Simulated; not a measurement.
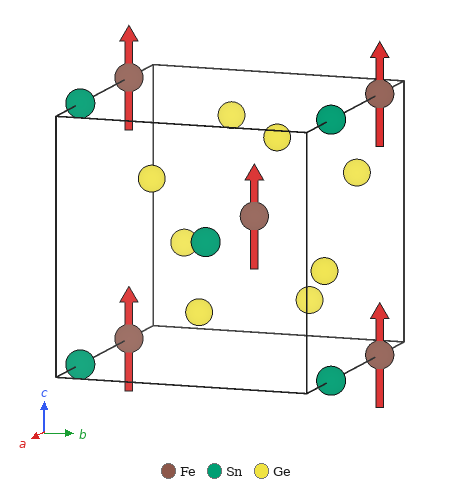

This spheres-only model is shown slightly off an axis. The frame is the simulation cell; atoms at its boundary are shown with their periodic copies. Arrows are the site magnetic moments above 0.25 μB; longer means larger, and red and blue are up and down (without spin-orbit coupling the axis itself is arbitrary).

This is the state reached for FeSnGe$_{4}$. The numbers come from an electronic-structure code, DFT PBE, scalar-relativistic, plane waves, PAW, using plane-wave cutoff 420 eV, the zone sampled with 6×6×6 points, Gaussian smearing of 0.1 eV, collinear spins.

Which kind of magnetic order is this?

Ferromagnetic (within this cell). Site moments: 2 Fe +0.8 μB. The net spin moment of the whole cell is 1.5 μB.

Origin of the cell: a structure listed in the Materials Project, with elements exchanged, so it need not be a known form of the compound. Relaxation method: unnamed code, DFT PBE, scalar-relativistic, plane waves, PAW.

The PBE cell relaxation behind this (12 atoms in its input) took 15 min of wall time on 2 threads of Arm Neoverse V1, with a peak memory of 1.6 GiB. The host was shared with other jobs. The program was a development build.
